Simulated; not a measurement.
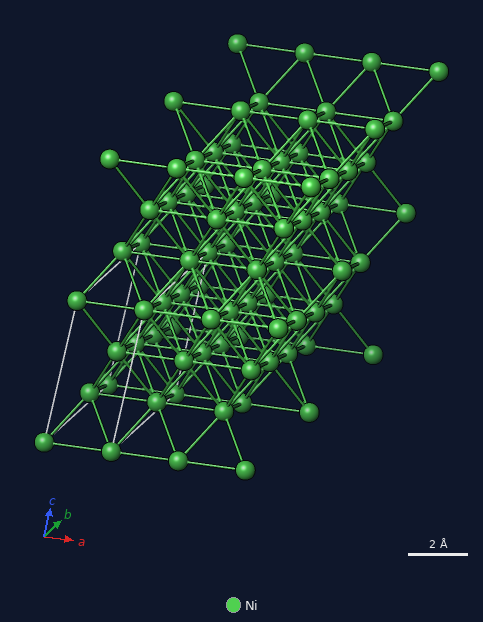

Figure 1. The input geometry (ball-and-stick view of the reduced cell, repeated 3 × 2 × 2, seen at an oblique angle). An atom can appear more than once, as a periodic image. Near neighbours in the periodic cell (some may lie outside the picture): Ni has 12 Ni at 2.38 to 2.52 Å.

## Single-point calculation, with input and output: Ni

Ni (5 atoms in the cell), computed with DFT PBE, scalar-relativistic, plane waves, PAW, spin-polarised.

The structure derives from a Materials Project entry. It belongs to a series of runs on one base structure; here: band edges of the strained film's bulk. Figures and captions count atoms from 1; the log counts them from 0 in places.

## The input
```yaml
crystal:
  lattice:
    - [5.2431683727, -2.24e-08, -0.000256283]
    - [-2.38e-08, 5.5743816643, -0.0009726702]
    - [-1.5730395047, -0.5577558542, 1.8167339515]
  atoms:
    - { symbol: Ni, position: [0.0, 0.0, 0.0], spin: 0.73 }
    - { symbol: Ni, position: [0.2, 0.4, 0.0], spin: 0.73 }
    - { symbol: Ni, position: [0.4, 0.8, 0.0], spin: 0.73 }
    - { symbol: Ni, position: [0.6, 0.2, 0.0], spin: 0.73 }
    - { symbol: Ni, position: [0.8, 0.6, 0.0], spin: 0.73 }
basis:
  ecutwfc: 420
kpoints:
  mp_grid: { grid: [7, 6, 19] }
hamiltonian:
  xc: pbe
scf:
  occupations: { method: gaussian, width: 0.1 }
output:
  forces: true
  stress: true
  eigenvalues: true
  populations: true
magnetization:
  spin_polarized: true
```

Run on 8 threads of Intel Xeon (Sapphire Rapids), 32 GiB of memory available, shared host.

Command:
```bash
dft run input.yaml --threads 8 --pin off --max-ram 20480MiB --backend cpu --events-out ev --progress --plain --runs-dir out
```

## What the program printed
```
Engine: dft, x86_64-unknown-linux-gnu
Pseudopotentials: kind: paw
Pseudopotential: Ni, paw, valence charge 18, recommended cutoff 420 eV (normal), Ni.paw
Functional definition: PBE
  parameter kappa = 0.804
  parameter beta = 0.06672455060314922
  exchange = pbe_x(kappa = kappa, mu = beta*pi^2/3)
  correlation = pbe_c(beta = beta)
Crystal: 5 atoms, lattice volume = 53.093 Å³
Basis set: ecut = 420 eV, 1031 PW (Γ), exchange–correlation on 72×80×36 points (8 copies of the dense FFT grid, shifted against one another)
Bands: 57, of which v1, the nominal top of the filled ones, is band 45 counted from 1 (44 counted from 0)
Symmetry: 10 space group operations
Space group: P-1 (ITA 2), of the structure as read, at distance tolerance 3.8e-5 Å
Magnetic group: BNS 2.4 (UNI 4), of the structure as read, at distance tolerance 3.8e-5 Å
k-points: 400 of 798
Non-local potential: Ni, projectors of the file, l = 0: 3, l = 1: 2, l = 2: 3, l = 3: 1
PAW form: soft (Blöchl's): semilocal exchange-correlation on the pseudo side does not see the compensation charge
PAW one-centre angular grid: Ni, 590 points (default); XC on 64 Gauss nodes
Initial density: superposition of atomic densities (chi_scale 0.1, normalization cell)
Starting moments: Σ|m| = 3.65 μB on 5 of 5 sites
Initial wavefunctions: pseudopotential atomic-orbital guess
Functional: x = pbe(κ = 0.804, μ = 0.2195149727645171), c = pbe(β = 0.06672455060314922)
SCF iter   1: F=—  HF=-29194.420380 eV  |F-HF|=—  |Δ(HF+E_count)|=         —  Δρ=8.30e-2 (↑1.37e-2 ↓8.30e-2)  dr2=2.80e0  dr2_m=6.55e-1  M=4.106 μB ∫|m|=4.341 μB  β_m=0.30  ethr=3.10e-3  ⟨swp⟩=4.9  Hψ=139080  notcnv=0  defer=897
Mixer restart at iter 1: flushing history
preconditioner: auto → Kerker (q_TF=auto, 2.979 Å⁻¹)  [metal: Δε(μ)=0.001 eV  Ē_g=9.087 eV  σ=0.100 eV  W_gap=0.01  n_scr=20 (ndim 8)  ℏωp=36.0 eV  f_vac=0.000  D(μ)=7.51/eV (n_scr^D=112)]
spin=Collinear: Kerker preconditioning applied to the charge; magnetization (m = ρ↑ − ρ↓) channel mixes plain (no charge-response kernel on spin).
SCF iter   2: F=—  HF=-29194.071717 eV  |F-HF|=—  |Δ(HF+E_count)|=   3.49e-1  Δρ=2.62e-2 (↑2.62e-2 ↓1.88e-2)  dr2=6.50e-2  dr2_m=1.79e-1  M=3.828 μB ∫|m|=4.109 μB  β_m=0.32  ethr=3.10e-3  ⟨swp⟩=2.4  Hψ=71690  notcnv=0  defer=3314
SCF iter   3: F=—  HF=-29195.727436 eV  |F-HF|=—  |Δ(HF+E_count)|=    1.66e0  Δρ=2.04e-2 (↑2.04e-2 ↓1.02e-2)  dr2=1.15e-1  dr2_m=4.26e-2  M=3.661 μB ∫|m|=3.982 μB  β_m=0.57  ethr=7.22e-5  ⟨swp⟩=2.3  Hψ=80274  notcnv=0  defer=3314
SCF iter   4: F=—  HF=-29198.031772 eV  |F-HF|=—  |Δ(HF+E_count)|=    2.30e0  Δρ=2.33e-2 (↑1.28e-2 ↓2.33e-2)  dr2=3.81e-1  dr2_m=1.90e-2  M=3.315 μB ∫|m|=3.712 μB  β_m=0.74  ethr=7.22e-5  ⟨swp⟩=2.3  Hψ=84279  notcnv=0  defer=3314
SCF iter   5: F=—  HF=-29198.450548 eV  |F-HF|=—  |Δ(HF+E_count)|=   4.19e-1  Δρ=4.87e-3 (↑2.82e-3 ↓4.87e-3)  dr2=2.09e-2  dr2_m=9.18e-4  M=3.169 μB ∫|m|=3.591 μB  β_m=0.89  ethr=7.22e-5  ⟨swp⟩=2.1  Hψ=84833  notcnv=0  defer=3292
SCF iter   6: F=—  HF=-29198.484303 eV  |F-HF|=—  |Δ(HF+E_count)|=   3.38e-2  Δρ=1.97e-3 (↑6.46e-4 ↓1.97e-3)  dr2=2.35e-3  dr2_m=3.36e-4  M=3.124 μB ∫|m|=3.557 μB  β_m=0.95  ethr=2.33e-5  ⟨swp⟩=2.0  Hψ=67985  notcnv=0  defer=3273
SCF iter   7: F=—  HF=-29198.485443 eV  |F-HF|=—  |Δ(HF+E_count)|=   1.14e-3  Δρ=5.42e-4 (↑2.22e-4 ↓5.42e-4)  dr2=1.88e-4  dr2_m=1.53e-5  M=3.114 μB ∫|m|=3.550 μB  β_m=0.97  ethr=2.61e-6  ⟨swp⟩=2.0  Hψ=61326  notcnv=0  defer=3289
SCF iter   8: F=—  HF=-29198.485454 eV  |F-HF|=—  |Δ(HF+E_count)|=   1.14e-5  Δρ=1.96e-4 (↑6.67e-5 ↓1.96e-4)  dr2=1.94e-5  dr2_m=2.62e-6  M=3.112 μB ∫|m|=3.548 μB  β_m=0.99  ethr=2.09e-7  ⟨swp⟩=2.0  Hψ=67372  notcnv=0  defer=3397
SCF iter   9: F=—  HF=-29198.485457 eV  |F-HF|=—  |Δ(HF+E_count)|=   2.96e-6  Δρ=6.68e-5 (↑2.64e-5 ↓6.68e-5)  dr2=2.49e-6  dr2_m=2.39e-7  M=3.113 μB ∫|m|=3.548 μB  β_m=0.99  ethr=2.15e-8  ⟨swp⟩=2.1  Hψ=63734  notcnv=0  defer=3379
SCF iter  10: F=—  HF=-29198.485457 eV  |F-HF|=—  |Δ(HF+E_count)|=   2.83e-7  Δρ=1.46e-5 (↑6.08e-6 ↓1.46e-5)  dr2=1.19e-7  dr2_m=1.07e-8  M=3.113 μB ∫|m|=3.548 μB  β_m=0.88  ethr=2.77e-9  ⟨swp⟩=2.0  Hψ=68843  notcnv=0  defer=3367
SCF iter  11: F=-29198.485457 eV  HF=-29198.485457 eV  |F-HF|=2.41e-9  |Δ(HF+E_count)|=   2.96e-8  Δρ=2.34e-6 (↑1.52e-6 ↓2.34e-6)  dr2=4.51e-9  dr2_m=1.61e-10  M=3.113 μB ∫|m|=3.548 μB  ethr=1.11e-10  ⟨swp⟩=7.4  Hψ=210605  notcnv=0
SCF 1 converged in 11 iterations: F = -29198.485457 eV  dr2 = 4.51e-9
  greatest PAW one-centre occupation: 1.001 electrons in one spin orbital (limit 2), on the Ni atom at site 4 (counted from 0), in its partial waves of l = 1
```

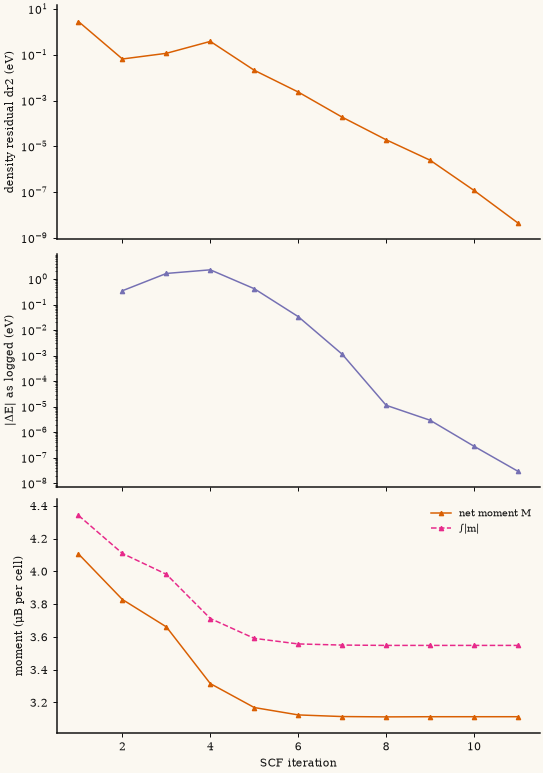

Figure 2. Convergence of the self-consistent field: density residual dr2, size of the energy change and magnetic moment against the SCF iteration. The residual comes down, with one marked jump up, by a factor of about 3, at step 4. The net moment goes from 4.1 to 3.1 μB per cell.

```
SCF converged after 11 iterations
Magnetization: 3.1128 μB (46.5564 up, 43.4436 down)
Absolute magnetization: 3.5524 μB (∫|ρ↑−ρ↓|, with the PAW one-centre terms)
Spin contamination: 0.0331 ħ² per cell (⟨S²⟩ above its minimum at these occupations)
Per-site moments (μB) at R_I (Å): [(0.6628926455492591, 0.9797617141456824), (0.6628926455492592, 0.9797617141456821), (0.6628926455492591, 0.9797617141456824), (0.6628926455492591, 0.9797617141456821), (0.6628926455492591, 0.9797617141456824)]
Free energy (F): -29198.485457 eV
Harris-Foulkes:  -29198.485457 eV  (|F-HF|=2.41e-9)
Internal energy: -29198.441436 eV  (E = F + TS)
E sigma→0 (E₀):  -29198.463446 eV
Entropy (-TS):   -0.044021 eV (-8.804 meV/atom)
Fermi energy:    18.743651 eV
--- Per-component energies (eV) ---
  E_band       = -1375.214899
  E_kinetic    = 1413.336877
  E_local      = -16992.512135  (includes V_loc(G=0)·N_el)
  E_nonlocal   = 3177.122068
  E_hartree    = 7099.480609
  E_xc         = -425.265760
  E_vxc        = -548.470325  (∫ρ·V_xc dr)
  E_paw        = -8147.424085  (= ΣΔE_a)
  E_vpaw       = -2623.665511  (= ΣTr[D̂ρ^β])
  E_aug_tail   = 0.002576  (compensation charges beyond the density's cutoff)
  E_ewald      = -15323.181587
  E_smearing   = -0.044021  (= −TS)
  E_closure    = 0.000000  (closes the sum)
  Σ components = -29198.485457   (vs F -29198.485457, Δ=0.00e0)
--- Forces (eV/Å), atoms counted from 1 ---
  atom   1  Ni    -0.00000000    -0.00000000    -0.00000000
  atom   2  Ni     0.00000000     0.00000000     0.00000000
  atom   3  Ni     0.00000000     0.00000000     0.00000000
  atom   4  Ni     0.00000000     0.00000000    -0.00000000
  atom   5  Ni    -0.00000000    -0.00000000    -0.00000000
  max |Σ_I F_I| component: 2.57e-26 eV/Å
--- Stress (GPa, compression-positive) ---
       14.609104      -4.040075       0.001479
       -4.040077       3.424549      -0.000999
        0.001479      -0.000994       0.006668
  P = ⅓ Tr σ = 6.0134 GPa (60.134 kbar)
--- Band table (eV; the first three rows and the last of 800) ---
  k-point 0 ↑: bands = ["-84.9579", "-84.9236", "-84.9236", "-84.9122", "-84.9122", "-45.4421", "-45.4421", "-45.3593", "-45.3593", "-45.2979", "-45.2979", "-45.2810", "-45.2810", "-45.2495", "-45.2495", "-45.2337", "-45.2337", "-45.2171", "-45.2129", "-45.1777", "9.4504", "13.7638", "13.7638", "14.4667", "14.4667", "15.2805", "15.2805", "15.6163", "15.6163", "15.9629", "16.1634", "16.1634", "16.1892", "16.2760", "16.2760", "16.5645", "16.8757", "16.8757", "16.9803", "16.9803", "17.2044", "17.7000", "17.9579", "17.9579", "18.0917", "18.0917", "18.6608", "18.6608", "21.5622", "21.5622", "25.5943", "25.5943", "30.1237", "30.1237", "33.5417", "33.5417", "37.1261"]
  k-point 1 ↑: bands = ["-84.9568", "-84.9246", "-84.9218", "-84.9133", "-84.9111", "-45.4415", "-45.4385", "-45.3702", "-45.3509", "-45.3073", "-45.2887", "-45.2870", "-45.2748", "-45.2554", "-45.2464", "-45.2373", "-45.2328", "-45.2231", "-45.2146", "-45.1800", "9.5863", "13.6127", "13.9691", "14.3274", "14.6189", "15.1368", "15.4348", "15.5110", "15.7771", "15.9179", "16.1711", "16.1734", "16.1787", "16.2243", "16.2354", "16.6001", "16.7414", "16.8003", "17.0266", "17.1611", "17.2595", "17.7074", "17.8954", "17.9444", "18.0113", "18.0356", "18.5189", "19.0834", "20.6128", "22.5020", "25.2766", "26.4112", "28.5410", "31.9167", "32.8568", "34.4357", "35.5995"]
  k-point 2 ↑: bands = ["-84.9534", "-84.9250", "-84.9197", "-84.9145", "-84.9103", "-45.4362", "-45.4326", "-45.3802", "-45.3482", "-45.3157", "-45.2926", "-45.2816", "-45.2724", "-45.2580", "-45.2480", "-45.2422", "-45.2404", "-45.2346", "-45.2196", "-45.1864", "9.9879", "13.5645", "14.1770", "14.1985", "14.7760", "15.0954", "15.2610", "15.7445", "15.7887", "15.7932", "16.0207", "16.1384", "16.1862", "16.2293", "16.3714", "16.5514", "16.7054", "16.7706", "17.0330", "17.2258", "17.4727", "17.6707", "17.7367", "17.9298", "18.0154", "18.0338", "18.5141", "19.6762", "19.8274", "22.9266", "25.9585", "27.1874", "27.5237", "32.3455", "33.3360", "33.8409", "34.1164"]
  k-point 399 ↓: bands = ["-84.1139", "-84.0957", "-84.0951", "-84.0858", "-84.0799", "-44.6184", "-44.6096", "-44.5909", "-44.5534", "-44.4760", "-44.4723", "-44.4709", "-44.4612", "-44.4542", "-44.4391", "-44.4386", "-44.4198", "-44.4114", "-44.4060", "-44.3809", "10.7671", "13.5687", "13.7087", "14.2114", "14.2436", "15.2764", "15.9730", "16.1135", "16.5865", "16.5887", "16.7257", "16.7536", "16.9145", "17.0936", "17.2712", "17.3374", "17.6101", "17.7082", "17.9189", "17.9726", "18.0341", "18.1732", "18.6352", "18.6590", "18.8272", "18.9515", "18.9709", "19.4872", "19.5166", "19.6287", "27.1511", "29.9804", "31.4532", "32.6052", "33.6195", "34.2430", "34.6745"]
--- Löwdin populations: 5 sites ---
  site symbol       q [e]    m [muB]
     0     Ni     17.7788     0.6516
     1     Ni     17.7788     0.6516
     2     Ni     17.7788     0.6516
     3     Ni     17.7788     0.6516
     4     Ni     17.7788     0.6516
  spilling = 0.012286 (of n_electrons = 90.000000)
```

## File populations.tsv
```
# site	symbol	l	j	q_up	q_dn
# orbitals = lowdin
# n_electrons = 90.000000
# spilling = 0.012286
0	Ni	0_3S	-	0.997830	0.997905
0	Ni	0_4S	-	0.469324	0.481846
0	Ni	1_3P	-	2.998997	2.998967
0	Ni	2_3D	-	4.749083	4.084897
1	Ni	0_3S	-	0.997830	0.997905
1	Ni	0_4S	-	0.469324	0.481846
1	Ni	1_3P	-	2.998997	2.998967
1	Ni	2_3D	-	4.749083	4.084897
2	Ni	0_3S	-	0.997830	0.997905
2	Ni	0_4S	-	0.469324	0.481846
2	Ni	1_3P	-	2.998997	2.998967
2	Ni	2_3D	-	4.749083	4.084897
3	Ni	0_3S	-	0.997830	0.997905
3	Ni	0_4S	-	0.469324	0.481846
3	Ni	1_3P	-	2.998997	2.998967
3	Ni	2_3D	-	4.749083	4.084897
4	Ni	0_3S	-	0.997830	0.997905
4	Ni	0_4S	-	0.469324	0.481846
4	Ni	1_3P	-	2.998997	2.998967
4	Ni	2_3D	-	4.749083	4.084897
```

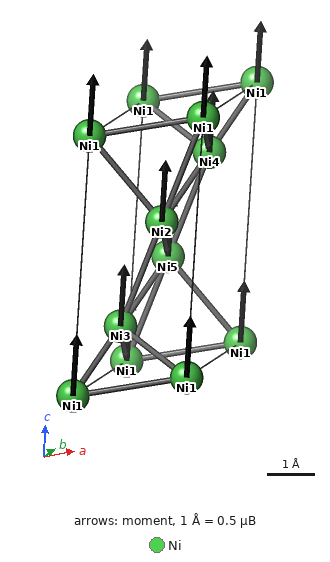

Figure 3. Magnetic moments of the sites as black arrows (ball-and-stick view of the reduced cell, seen slightly off an axis; atoms are numbered from 1 in the order of the input); small moments hardly show. The run is collinear, so the axis drawn is arbitrary. Site moments: all 5 Ni atoms (0.66 μB). They are counted near the atoms and needn't add up to the moment of the cell.

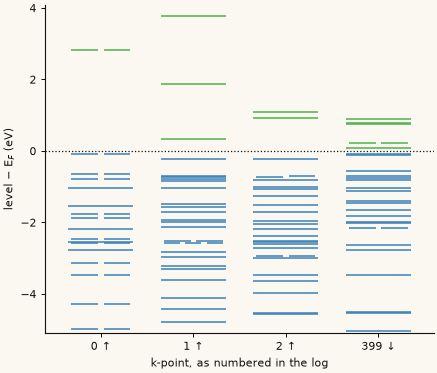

Figure 4. Kohn–Sham levels near the Fermi level (dotted) at the few k-points that the log prints; levels within 0.02 eV of each other stand side by side. The system is metallic on the full mesh.

## Key numbers

```json
{"quantity": "outcome", "value": "converged"}
{"quantity": "space group (tolerance 0.01 Å)", "value": "C2/m (12)"}
{"quantity": "electrons treated", "value": "90"}
{"quantity": "free energy", "value": "−29198.4855 eV"}
{"quantity": "Fermi energy", "value": "18.744 eV"}
{"quantity": "gap on the k-point mesh", "value": "none (metallic)"}
{"quantity": "net moment of the cell", "value": "3.11 μB"}
{"quantity": "integrated absolute moment", "value": "3.55 μB"}
{"quantity": "pressure", "value": "6.01 GPa"}
{"quantity": "largest force (length of the vector)", "value": "under 0.001 eV/Å"}
{"quantity": "wall time", "value": "26 s (CPU time 3 min)"}
{"quantity": "peak memory", "value": "1.9 GiB"}
```
